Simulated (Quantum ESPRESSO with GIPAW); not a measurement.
# ¹²⁵Te powder pattern of TeO₂ at rest

TeO₂, tetragonal, space group P4₃2₁2 (No. 96). Shieldings were computed by the GIPAW method with PBEsol in Quantum ESPRESSO, after the atoms had been relaxed in the given cell. The plot shows what the Te site would give in a powder that doesn't spin, from the shielding tensor alone; couplings to other nuclei are left out, and 21 ppm of broadening is added. No reference line is used, so all values count from the isotropic shift.

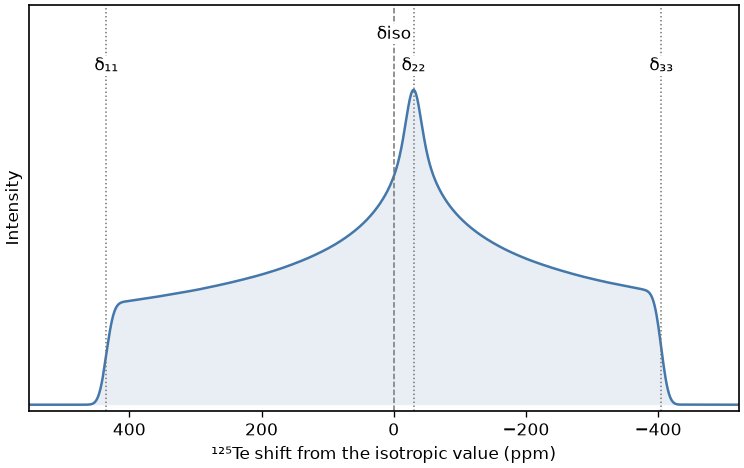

Each Te atom has four O at 1.93 to 2.14 Å. The pattern begins at δ₁₁ = 434.7 ppm, peaks at δ₂₂ = −30.0 ppm and ends at δ₃₃ = −404.8 ppm: the shifts with the field along each of the tensor's own axes. The span is 839.5 ppm and the skew −0.11. Fast spinning at the magic angle would gather all this into one line at zero, the mean of the three. No spin–orbit coupling is included, which matters for Te and for light atoms bound to it. NMR of TeO₂ has been measured on another structure (P2₁2₁2₁).

Measured cost of this study's runs, whether or not they are used above (PBEsol, TeO2, 12 atoms, k-mesh 6×6×4, cutoff 55 Ry), all on 8 MPI ranks of Arm Neoverse V2, shared host:

| program | run | wall time |
| --- | --- | --- |
| Quantum ESPRESSO's pw.x | SCF | 3.6 min |
| Quantum ESPRESSO's gipaw.x | NMR shieldings | 17 min |

Each time is that of one step. Some steps read the files of earlier runs, which need not all be listed here.

[This study's Quantum ESPRESSO runs used a patched development version (8.0dev).]
